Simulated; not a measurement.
# Geometry relaxation, with input and output: Zn24HO23 (part 1 of 4)

Zn24HO23 (defect cell, 48 atoms in the cell), computed with DFT PBE, scalar-relativistic, plane waves, PAW, spin-polarised.

The structure derives from an entry of the Crystallography Open Database.

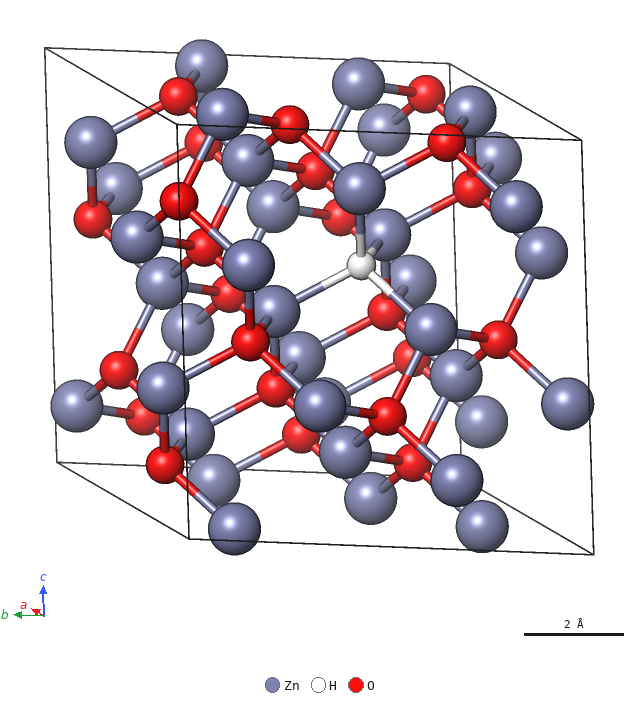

*The input geometry (ball-and-stick view of the cell of the calculation, seen at an oblique angle).*

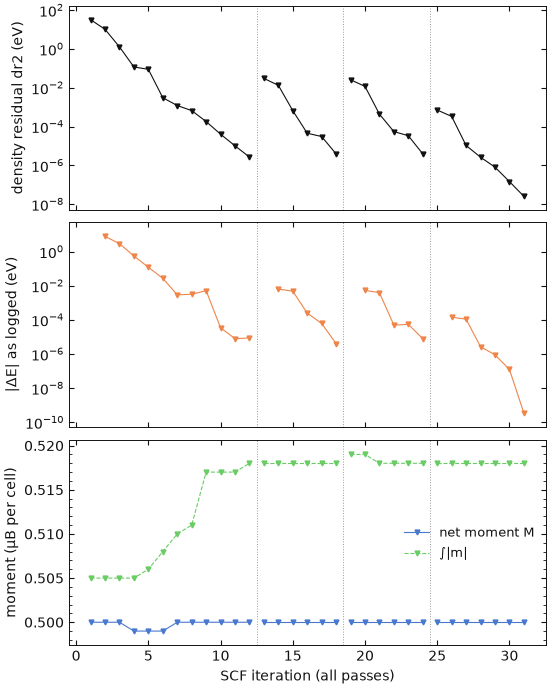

*Convergence of the self-consistent field: density residual dr2, size of the energy change and magnetic moment against the SCF iteration. The dotted lines part the SCF passes of the relaxation: geometry steps, rejected trials and re-solves on a re-selected basis.*

The passes take 12, 6, 6 and 7 iterations. The net moment stays at 0.5 μB per cell.

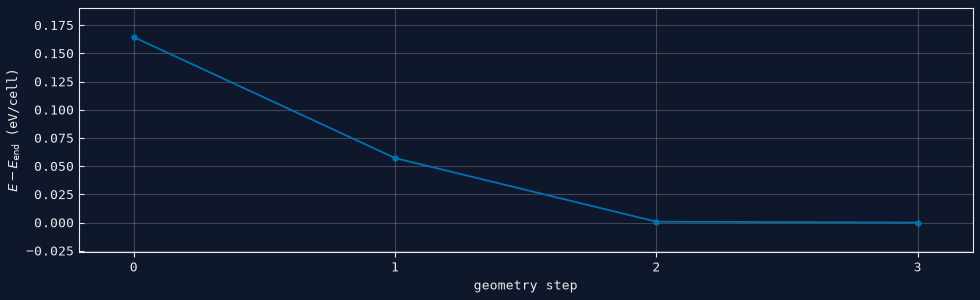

*Progress of the relaxation, step by step (the first geometry is step 0 here and step 1 in the log).*

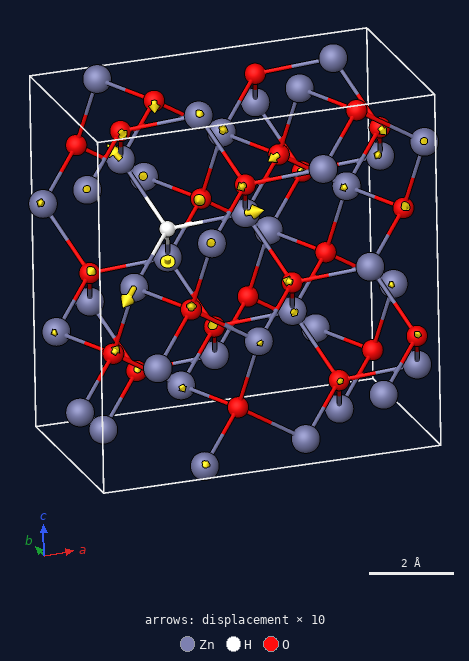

*The starting structure with the displacements as yellow arrows, magnified 10 times (ball-and-stick view of the cell of the calculation, seen slightly off an axis).*

The atom that moves furthest is Zn24 (0.072 Å). Largest moves by element: Zn 0.072 Å, O 0.035 Å, H 0.001 Å. The cell doesn't change. Distances before and after: Zn24–H25 2.007 → 2.080 Å, Zn11–H25 1.999 → 2.052 Å, Zn11–O47 2.007 → 1.968 Å, Zn11–O31 1.999 → 1.961 Å. Among the angles that change: Zn11–O47–Zn13 108.7° → 112.4°, Zn4–O30–Zn6 110.3° → 112.6°, O27–Zn6–O30 110.3° → 107.9°. The energy falls by 0.164 eV per cell of the calculation in 3 geometry steps. The largest force component goes from 0.55 to 0.021 eV/Å. (Atoms are counted from 1 in the order of the input.)

The input and output of the run follow.

Input
```yaml
crystal:
  lattice:
    - [3.2794860223, 5.6802364133, 5.2932739776]
    - [-6.5589720446, 0.0, 5.2932739776]
    - [3.2794860223, -5.6802364133, 5.2932739776]
  atoms:
    - { symbol: Zn, position: [0.3333228631, 0.6666561964, 0.4999895297], spin: 0.2 }
    - { symbol: Zn, position: [0.6666561964, 0.9999895297, 0.8333228631] }
    - { symbol: Zn, position: [0.4999895297, 0.8333228631, 0.1666561964] }
    - { symbol: Zn, position: [0.4999895297, 0.3333228631, 0.6666561964], spin: 0.2 }
    - { symbol: Zn, position: [0.3333228631, 0.1666561964, 0.9999895297] }
    - { symbol: Zn, position: [0.6666561964, 0.4999895297, 0.3333228631] }
    - { symbol: Zn, position: [0.9999895297, 0.8333228631, 0.6666561964] }
    - { symbol: Zn, position: [0.8333228631, 0.6666561964, 0.9999895297] }
    - { symbol: Zn, position: [0.1666561964, 0.9999895297, 0.3333228631] }
    - { symbol: Zn, position: [0.8333228631, 0.1666561964, 0.4999895297] }
    - { symbol: Zn, position: [0.1666561964, 0.4999895297, 0.8333228631], spin: 0.2 }
    - { symbol: Zn, position: [0.9999895297, 0.3333228631, 0.1666561964] }
    - { symbol: Zn, position: [0.4999895297, 0.6666561964, 0.8333228631] }
    - { symbol: Zn, position: [0.8333228631, 0.9999895297, 0.1666561964] }
    - { symbol: Zn, position: [0.6666561964, 0.8333228631, 0.4999895297] }
    - { symbol: Zn, position: [0.6666561964, 0.3333228631, 0.9999895297] }
    - { symbol: Zn, position: [0.4999895297, 0.1666561964, 0.3333228631] }
    - { symbol: Zn, position: [0.8333228631, 0.4999895297, 0.6666561964] }
    - { symbol: Zn, position: [0.1666561964, 0.8333228631, 0.9999895297] }
    - { symbol: Zn, position: [0.9999895297, 0.6666561964, 0.3333228631] }
    - { symbol: Zn, position: [0.3333228631, 0.9999895297, 0.6666561964] }
    - { symbol: Zn, position: [0.9999895297, 0.1666561964, 0.8333228631] }
    - { symbol: Zn, position: [0.3333228631, 0.4999895297, 0.1666561964] }
    - { symbol: Zn, position: [0.1666561964, 0.3333228631, 0.4999895297], spin: 0.2 }
    - { symbol: H, position: [0.2930138036, 0.4596804703, 0.6263471369], spin: 0.2 }
    - { symbol: O, position: [0.6263471369, 0.7930138036, 0.9596804703] }
    - { symbol: O, position: [0.4596804703, 0.6263471369, 0.2930138036] }
    - { symbol: O, position: [0.4596804703, 0.1263471369, 0.7930138036] }
    - { symbol: O, position: [0.2930138036, 0.9596804703, 0.1263471369] }
    - { symbol: O, position: [0.6263471369, 0.2930138036, 0.4596804703] }
    - { symbol: O, position: [0.9596804703, 0.6263471369, 0.7930138036] }
    - { symbol: O, position: [0.7930138036, 0.4596804703, 0.1263471369] }
    - { symbol: O, position: [0.1263471369, 0.7930138036, 0.4596804703] }
    - { symbol: O, position: [0.7930138036, 0.9596804703, 0.6263471369] }
    - { symbol: O, position: [0.1263471369, 0.2930138036, 0.9596804703] }
    - { symbol: O, position: [0.9596804703, 0.1263471369, 0.2930138036] }
    - { symbol: O, position: [0.4596804703, 0.7930138036, 0.6263471369] }
    - { symbol: O, position: [0.7930138036, 0.1263471369, 0.9596804703] }
    - { symbol: O, position: [0.6263471369, 0.9596804703, 0.2930138036] }
    - { symbol: O, position: [0.6263471369, 0.4596804703, 0.7930138036] }
    - { symbol: O, position: [0.4596804703, 0.2930138036, 0.1263471369] }
    - { symbol: O, position: [0.7930138036, 0.6263471369, 0.4596804703] }
    - { symbol: O, position: [0.1263471369, 0.9596804703, 0.7930138036] }
    - { symbol: O, position: [0.9596804703, 0.7930138036, 0.1263471369] }
    - { symbol: O, position: [0.2930138036, 0.1263471369, 0.4596804703] }
    - { symbol: O, position: [0.9596804703, 0.2930138036, 0.6263471369] }
    - { symbol: O, position: [0.2930138036, 0.6263471369, 0.9596804703] }
    - { symbol: O, position: [0.1263471369, 0.4596804703, 0.2930138036] }
  host:
    lattice:
      - [3.2794860223, 0.0, 0.0]
      - [-1.6397430111, 2.8401182067, 0.0]
      - [0.0, 0.0, 5.2932739776]
    atoms:
      - { symbol: Zn, position: [0.3333333333, 0.6666666667, 0.4999685892] }
      - { symbol: Zn, position: [0.6666666667, 0.3333333333, -3.14108e-05] }
      - { symbol: O, position: [0.6666666667, 0.3333333333, 0.3790414108] }
      - { symbol: O, position: [0.3333333333, 0.6666666667, 0.8790414108] }
basis:
  ecutwfc: 420
  xc_grid: 2
kpoints:
  mp_grid: { grid: [2, 2, 2], shift: [0.5, 0.5, 0.5] }
hamiltonian:
  xc: pbe
scf:
  occupations: { method: gaussian, width: 0.01 }
output:
  forces: true
  stress: false
  eigenvalues: true
  populations: true
  charged_corrections:
    defect_position: [0.2930138, 0.45968047, 0.62634714]
    epsilon: [[10.558, 0.0, 0.0], [0.0, 10.558, 0.0], [0.0, 0.0, 11.583]]
magnetization:
  spin_polarized: true
relax:
  adjacent_minimum: "off"
  f_tol: 0.025
  max_steps: 60
```

Launched with:
```bash
dft run input.yaml --threads 8 --pin off --max-ram 22528MiB --backend cpu --events-out ev --progress --plain --runs-dir out
```

Log
```
Engine: dft, x86_64-unknown-linux-gnu
Pseudopotentials: kind: paw
Pseudopotential: Zn, paw, valence charge 12, recommended cutoff 420 eV (normal), Zn.paw
Pseudopotential: H, paw, valence charge 1, recommended cutoff 420 eV (normal), H.paw
Pseudopotential: O, paw, valence charge 6, recommended cutoff 420 eV (normal), O.paw
Functional definition: PBE
  parameter kappa = 0.804
  parameter beta = 0.06672455060314922
  exchange = pbe_x(kappa = kappa, mu = beta*pi^2/3)
  correlation = pbe_c(beta = beta)
Crystal: 48 atoms, lattice volume = 591.627 Å³
Basis set: ecut = 420 eV, 11543 PW (Γ), exchange–correlation on 120×120×120 points (8 copies of the dense FFT grid, shifted against one another)
Bands: 262, of which v1, the nominal top of the filled ones, is band 214 counted from 1 (213 counted from 0)
Symmetry: 3 space group operations
Space group: R3 (ITA 146), of the structure as read, at distance tolerance 8.4e-5 Å
Magnetic group: BNS 146.10 (UNI 1240), of the structure as read, at distance tolerance 8.4e-5 Å
k-points: 2 of 8 (time reversal used)
Non-local potential: Zn, projectors of the file, l = 0: 2, l = 1: 2, l = 2: 3, l = 3: 1
Non-local potential: H, projectors of the file, l = 0: 2, l = 1: 1
Non-local potential: O, projectors of the file, l = 0: 2, l = 1: 2, l = 2: 1
PAW form: soft (Blöchl's): semilocal exchange-correlation on the pseudo side does not see the compensation charge
PAW one-centre angular grid: Zn, 590 points (default); XC on 64 Gauss nodes
PAW one-centre angular grid: H, 110 points (default); XC on 64 Gauss nodes
PAW one-centre angular grid: O, 110 points (default); XC on 64 Gauss nodes
Initial density: superposition of atomic densities (chi_scale 0.1, normalization cell, long waves kept (reshape's long-wave potential 0.40 eV rms))
Starting moments: Σ|m| = 1 μB on 5 of 48 sites
Initial wavefunctions: pseudopotential atomic-orbital guess
Functional: x = pbe(κ = 0.804, μ = 0.2195149727645171), c = pbe(β = 0.06672455060314922)
SCF iter   1: F=—  HF=-92742.020819 eV  |F-HF|=—  |Δ(HF+E_count)|=         —  Δρ=5.28e-2 (↑4.71e-2 ↓5.28e-2)  dr2=3.21e1  dr2_m=3.22e-1  M=0.500 μB ∫|m|=0.505 μB  β_m=0.30  ethr=3.10e-3  ⟨swp⟩=5.0  Hψ=3538  notcnv=0  defer=19
preconditioner: auto → Resta (q_TF=auto, 2.584 Å⁻¹)  ε∞=6.4  [insulator: Δε(μ)=0.041 eV  Ē_g=13.523 eV  σ=0.010 eV  W_gap=0.67  n_scr=166 (ndim 8)  ℏωp=31.5 eV  f_vac=0.001  D(μ)=38.57/eV (n_scr^D=412)  ε∞_Penn≈6.4]
spin=Collinear: Resta preconditioning applied to the charge; magnetization (m = ρ↑ − ρ↓) channel mixes plain (no charge-response kernel on spin).
SCF iter   2: F=—  HF=-92734.223663 eV  |F-HF|=—  |Δ(HF+E_count)|=    7.80e0  Δρ=2.85e-2 (↑2.47e-2 ↓2.85e-2)  dr2=1.02e1  dr2_m=1.62e-1  M=0.500 μB ∫|m|=0.505 μB  β_m=0.30  ethr=3.10e-3  ⟨swp⟩=2.0  Hψ=1994  notcnv=0  defer=168
SCF iter   3: F=—  HF=-92731.319171 eV  |F-HF|=—  |Δ(HF+E_count)|=    2.90e0  Δρ=8.69e-3 (↑7.29e-3 ↓8.69e-3)  dr2=1.27e0  dr2_m=8.24e-2  M=0.500 μB ∫|m|=0.505 μB  β_m=0.30  ethr=2.39e-3  ⟨swp⟩=2.0  Hψ=1654  notcnv=0  defer=168
SCF iter   4: F=—  HF=-92730.764519 eV  |F-HF|=—  |Δ(HF+E_count)|=   5.55e-1  Δρ=4.49e-3 (↑4.49e-3 ↓3.71e-3)  dr2=1.17e-1  dr2_m=4.20e-2  M=0.499 μB ∫|m|=0.505 μB  β_m=0.30  ethr=2.97e-4  ⟨swp⟩=2.0  Hψ=1668  notcnv=0  defer=168
SCF iter   5: F=—  HF=-92730.884029 eV  |F-HF|=—  |Δ(HF+E_count)|=   1.20e-1  Δρ=4.13e-3 (↑4.13e-3 ↓2.97e-3)  dr2=8.89e-2  dr2_m=2.14e-2  M=0.499 μB ∫|m|=0.506 μB  β_m=0.30  ethr=2.73e-5  ⟨swp⟩=2.5  Hψ=1683  notcnv=0  defer=168
SCF iter   6: F=—  HF=-92730.911101 eV  |F-HF|=—  |Δ(HF+E_count)|=   2.71e-2  Δρ=1.54e-3 (↑1.54e-3 ↓1.47e-3)  dr2=3.04e-3  dr2_m=1.08e-2  M=0.499 μB ∫|m|=0.508 μB  β_m=0.30  ethr=2.08e-5  ⟨swp⟩=2.5  Hψ=1956  notcnv=0  defer=168
SCF iter   7: F=—  HF=-92730.914033 eV  |F-HF|=—  |Δ(HF+E_count)|=   2.93e-3  Δρ=1.10e-3 (↑1.03e-3 ↓1.10e-3)  dr2=1.21e-3  dr2_m=5.53e-3  M=0.500 μB ∫|m|=0.510 μB  β_m=0.30  ethr=7.11e-7  ⟨swp⟩=2.0  Hψ=1668  notcnv=0  defer=168
Mixer restart at iter 7: flushing history
spin-set hold released at iteration 7 (site moments contracting): the magnetisation degrees of freedom join the quasi-Newton model from the next iteration; the mixer history was flushed
SCF iter   8: F=—  HF=-92730.917167 eV  |F-HF|=—  |Δ(HF+E_count)|=   3.13e-3  Δρ=8.15e-4 (↑7.25e-4 ↓8.15e-4)  dr2=6.61e-4  dr2_m=2.84e-3  M=0.500 μB ∫|m|=0.511 μB  β_m=0.65  ethr=2.83e-7  ⟨swp⟩=2.0  Hψ=1603  notcnv=0  defer=168
SCF iter   9: F=—  HF=-92730.922313 eV  |F-HF|=—  |Δ(HF+E_count)|=   5.15e-3  Δρ=1.01e-4 (↑1.01e-4 ↓9.57e-5)  dr2=1.81e-4  dr2_m=4.47e-6  M=0.500 μB ∫|m|=0.517 μB  β_m=0.82  ethr=1.55e-7  ⟨swp⟩=2.0  Hψ=1760  notcnv=0  defer=168
SCF iter  10: F=—  HF=-92730.922347 eV  |F-HF|=—  |Δ(HF+E_count)|=   3.42e-5  Δρ=4.88e-5 (↑4.88e-5 ↓4.71e-5)  dr2=4.03e-5  dr2_m=1.47e-7  M=0.500 μB ∫|m|=0.517 μB  β_m=0.70  ethr=4.23e-8  ⟨swp⟩=2.0  Hψ=1641  notcnv=0  defer=168
SCF iter  11: F=—  HF=-92730.922339 eV  |F-HF|=—  |Δ(HF+E_count)|=   7.91e-6  Δρ=2.31e-5 (↑2.24e-5 ↓2.31e-5)  dr2=1.01e-5  dr2_m=9.92e-8  M=0.500 μB ∫|m|=0.517 μB  β_m=0.80  ethr=3.66e-9  ⟨swp⟩=13.2  Hψ=6729  notcnv=0
SCF iter  12: F=-92730.922351 eV  HF=-92730.922348 eV  |F-HF|=3.12e-6  |Δ(HF+E_count)|=   8.62e-6  Δρ=9.68e-6 (↑9.68e-6 ↓9.06e-6)  dr2=2.67e-6  dr2_m=1.44e-8  M=0.500 μB ∫|m|=0.518 μB  ethr=2.37e-9  ⟨swp⟩=5.0  Hψ=3962  notcnv=0
SCF 1 converged in 12 iterations: F = -92730.922351 eV  dr2 = 2.67e-6
  greatest PAW one-centre occupation: 0.988 electrons in one spin orbital (limit 2), on the Zn atom at site 3 (counted from 0), in its partial waves of l = 2
relax step   1: F+E_penalty+E_count = -92730.92235093 eV  Δ(F+E_penalty+E_count) = +0.000e0 eV  max|allowed force component| = 5.547e-1 eV/Å  Δτ_max = 0.0000 Å  (12 SCF iters, dr2 threshold 1.56e-5 eV, accepted)
Initial density: handed on by an earlier stage of this run
Starting moments: Σ|m| = 1 μB on 5 of 48 sites; this step starts from the density that it was given
Initial wavefunctions: those handed on with the density
iter 1 solved again at ethr=6.81e-6 eV; its pass at ethr=3.10e-3 eV (dr2=2.91e-2 eV) is discarded
SCF iter   1: F=—  HF=-92731.040875 eV  |F-HF|=—  |Δ(HF+E_count)|=         —  Δρ=1.97e-3 (↑1.17e-3 ↓1.97e-3)  dr2=3.01e-2  dr2_m=2.58e-3  M=0.500 μB ∫|m|=0.518 μB  β_m=0.30  ethr=6.81e-6  ⟨swp⟩=2.0  Hψ=3264  notcnv=0  defer=166
preconditioner: auto → Resta (q_TF=auto, 2.584 Å⁻¹)  ε∞=7.5  [insulator: Δε(μ)=0.029 eV  Ē_g=12.349 eV  σ=0.010 eV  W_gap=0.67  n_scr=166 (ndim 8)  ℏωp=31.5 eV  f_vac=0.033  D(μ)=38.64/eV (n_scr^D=412)  ε∞_Penn≈7.5]
spin=Collinear: Resta preconditioning applied to the charge; magnetization (m = ρ↑ − ρ↓) channel mixes plain (no charge-response kernel on spin).
SCF iter   2: F=—  HF=-92731.034519 eV  |F-HF|=—  |Δ(HF+E_count)|=   6.36e-3  Δρ=1.33e-3 (↑7.81e-4 ↓1.33e-3)  dr2=1.33e-2  dr2_m=1.28e-3  M=0.500 μB ∫|m|=0.518 μB  β_m=0.57  ethr=6.81e-6  ⟨swp⟩=2.0  Hψ=906  notcnv=0  defer=166
SCF iter   3: F=—  HF=-92731.029745 eV  |F-HF|=—  |Δ(HF+E_count)|=   4.77e-3  Δρ=2.31e-4 (↑2.01e-4 ↓2.31e-4)  dr2=6.59e-4  dr2_m=2.14e-5  M=0.500 μB ∫|m|=0.518 μB  β_m=0.50  ethr=3.11e-6  ⟨swp⟩=2.8  Hψ=1675  notcnv=0  defer=166
SCF iter   4: F=—  HF=-92731.029496 eV  |F-HF|=—  |Δ(HF+E_count)|=   2.49e-4  Δρ=4.79e-5 (↑4.79e-5 ↓4.42e-5)  dr2=4.51e-5  dr2_m=1.36e-6  M=0.500 μB ∫|m|=0.518 μB  β_m=0.70  ethr=1.54e-7  ⟨swp⟩=2.0  Hψ=1645  notcnv=0  defer=166
SCF iter   5: F=—  HF=-92731.029557 eV  |F-HF|=—  |Δ(HF+E_count)|=   6.11e-5  Δρ=3.90e-5 (↑3.86e-5 ↓3.90e-5)  dr2=3.05e-5  dr2_m=1.36e-8  M=0.500 μB ∫|m|=0.518 μB  β_m=0.64  ethr=4.50e-9  ⟨swp⟩=11.5  Hψ=5776  notcnv=0
SCF iter   6: F=-92731.029551 eV  HF=-92731.029553 eV  |F-HF|=1.95e-6  |Δ(HF+E_count)|=   4.05e-6  Δρ=1.16e-5 (↑1.16e-5 ↓1.15e-5)  dr2=3.87e-6  dr2_m=1.68e-9  M=0.500 μB ∫|m|=0.518 μB  ethr=4.50e-9  ⟨swp⟩=3.0  Hψ=3865  notcnv=0
SCF 2 converged in 6 iterations: F = -92731.029551 eV  dr2 = 3.87e-6
relax step   2: F+E_penalty+E_count = -92731.02955136 eV  Δ(F+E_penalty+E_count) = -1.072e-1 eV  max|allowed force component| = 3.112e-1 eV/Å  Δτ_max = 0.0334 Å  (6 SCF iters, dr2 threshold 1.92e-5 eV, accepted)
SCF iter   1: F=—  HF=-92731.095196 eV  |F-HF|=—  |Δ(HF+E_count)|=         —  Δρ=1.84e-3 (↑1.14e-3 ↓1.84e-3)  dr2=2.58e-2  dr2_m=2.20e-3  M=0.500 μB ∫|m|=0.519 μB  β_m=0.30  ethr=9.96e-5  ⟨swp⟩=4.0  Hψ=2152  notcnv=0  defer=166
preconditioner: auto → Resta (q_TF=auto, 2.584 Å⁻¹)  ε∞=7.5  [insulator: Δε(μ)=0.028 eV  Ē_g=12.356 eV  σ=0.010 eV  W_gap=0.67  n_scr=166 (ndim 8)  ℏωp=31.5 eV  f_vac=0.033  D(μ)=38.65/eV (n_scr^D=412)  ε∞_Penn≈7.5]
spin=Collinear: Resta preconditioning applied to the charge; magnetization (m = ρ↑ − ρ↓) channel mixes plain (no charge-response kernel on spin).
SCF iter   2: F=—  HF=-92731.089853 eV  |F-HF|=—  |Δ(HF+E_count)|=   5.34e-3  Δρ=1.26e-3 (↑7.68e-4 ↓1.26e-3)  dr2=1.17e-2  dr2_m=1.09e-3  M=0.500 μB ∫|m|=0.519 μB  β_m=0.58  ethr=6.03e-6  ⟨swp⟩=2.0  Hψ=1232  notcnv=0  defer=166
SCF iter   3: F=—  HF=-92731.085945 eV  |F-HF|=—  |Δ(HF+E_count)|=   3.91e-3  Δρ=1.74e-4 (↑1.61e-4 ↓1.74e-4)  dr2=4.36e-4  dr2_m=1.49e-5  M=0.500 μB ∫|m|=0.518 μB  β_m=0.53  ethr=2.74e-6  ⟨swp⟩=2.0  Hψ=1672  notcnv=0  defer=166
SCF iter   4: F=—  HF=-92731.085896 eV  |F-HF|=—  |Δ(HF+E_count)|=   4.89e-5  Δρ=5.65e-5 (↑5.65e-5 ↓5.17e-5)  dr2=5.48e-5  dr2_m=8.81e-7  M=0.500 μB ∫|m|=0.518 μB  β_m=0.74  ethr=1.02e-7  ⟨swp⟩=2.0  Hψ=1675  notcnv=0  defer=166
SCF iter   5: F=—  HF=-92731.085950 eV  |F-HF|=—  |Δ(HF+E_count)|=   5.41e-5  Δρ=4.04e-5 (↑4.02e-5 ↓4.04e-5)  dr2=3.36e-5  dr2_m=4.44e-8  M=0.500 μB ∫|m|=0.518 μB  β_m=0.63  ethr=1.28e-8  ⟨swp⟩=2.0  Hψ=1729  notcnv=0  defer=166
SCF iter   6: F=-92731.085942 eV  HF=-92731.085942 eV  |F-HF|=2.90e-7  |Δ(HF+E_count)|=   7.98e-6  Δρ=8.74e-6 (↑8.74e-6 ↓8.54e-6)  dr2=3.90e-6  dr2_m=3.40e-9  M=0.500 μB ∫|m|=0.518 μB  ethr=1.42e-9  ⟨swp⟩=10.0  Hψ=5752  notcnv=0
SCF 3 converged in 6 iterations: F = -92731.085942 eV  dr2 = 3.90e-6
  greatest PAW one-centre occupation: 0.988 electrons in one spin orbital (limit 2), on the Zn atom at site 0 (counted from 0), in its partial waves of l = 2
relax step   3: F+E_penalty+E_count = -92731.08594153 eV  Δ(F+E_penalty+E_count) = -5.639e-2 eV  max|allowed force component| = 3.727e-2 eV/Å  Δτ_max = 0.0294 Å  (6 SCF iters, dr2 threshold 6.05e-6 eV, accepted)
```

Run time: the PBE relaxation behind this (48 atoms in its input) took 2.8 min (wall time) on 8 threads of AMD EPYC (Zen 3), with a peak memory of 3.2 GiB. The machine was shared with other jobs. The program was a development build.
